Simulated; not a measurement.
# Capture of an electron: Hf_Al in Al₂O₃

Hf on an Al site (Hf_Al) in Al₂O₃ (R3̄c), in a supercell of 80 atoms. It takes up an electron and goes from charge +1 to 0, without light: the energy goes into the lattice (PBE curves).

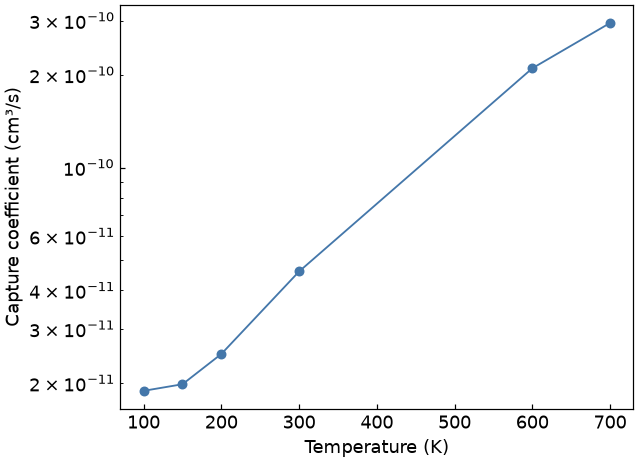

At 300 K the coefficient is 4.6 × 10⁻¹¹ cm³/s. With 1 × 10¹⁵ such defects per cm³ a free electron would last about 2.2 × 10⁻⁵ s if nothing else caught it; capture with light isn't counted. From 100 to 700 K it changes by a factor of 16, upwards, as is usual for capture by vibrations. Only one effective coordinate of the defect is counted, no long-range polar vibration of the host. In PBE each capture sets 0.48 eV free, which goes into vibrations; as the gap is too small there, the true figure may well be larger. Such rates depend exponentially on the curves, so errors of a power of ten or more are common, and a semilocal functional misplaces the level.

Values given without a source come from calculations.

Wall times in the study that this comes from, which may hold more runs than are used here, all on 4 threads of Arm Neoverse V1, shared host:

| run | level | formula | atoms | charge | k-mesh | cutoff | runs | wall time |
| --- | --- | --- | --- | --- | --- | --- | --- | --- |
| relaxation of atoms | PBE, spin-polarised | HfAl31O48 | 80 | 0 | 1×1×1 | 420 eV | 1 | 1.7 min |
| relaxation of atoms | PBE | HfAl31O48 | 80 | +1 | 1×1×1 | 420 eV | 1 | 27 s |
| relaxation of atoms | PBE | Al2O3 | 10 | 0 | 2×2×2 | 420 eV | 1 | 1.2 s |
| SCF and fields at the nuclei, from a saved state | PBE, spin-polarised | HfAl31O48 | 80 | 0 | 1×1×1 | 420 eV | 1 | 25 s |
| SCF, from a saved state | PBE | HfAl31O48 | 80 | +1 | 1×1×1 | 420 eV | 10 | 6.9 to 8.8 s each |
| SCF, from a saved state | PBE, spin-polarised | HfAl31O48 | 80 | 0 | 1×1×1 | 420 eV | 10 | 13 to 32 s each |
| SCF and bands | PBE | Al2O3 | 10 | 0 | 2×2×2 | 420 eV | 1 | 2.7 s |
| SCF | PBE, spin-polarised | HfAl31O48 | 80 | 0 | 1×1×1 | 820 eV | 1 | 60 s |
| SCF, from a saved state | PBE, spin-polarised | HfAl31O48 | 80 | 0 | 1×1×1 | 820 eV | 4 | 50 to 57 s each |
| SCF and bands | PBE | Al2O3 | 10 | 0 | 7×7×7 | 420 eV | 1 | 4.1 s |
| SCF and states at listed k-points, from a saved state | PBE | Al2O3 | 10 | 0 | 7×7×7 | 420 eV | 1 | 1.4 s |
| capture-carriers (post-processing) | PBE | HfAl31O48 | 80 | 0 | – | – | 1 | 0.43 s |

Each time is that of one step. Some steps read the files of earlier runs, which need not all be listed here.
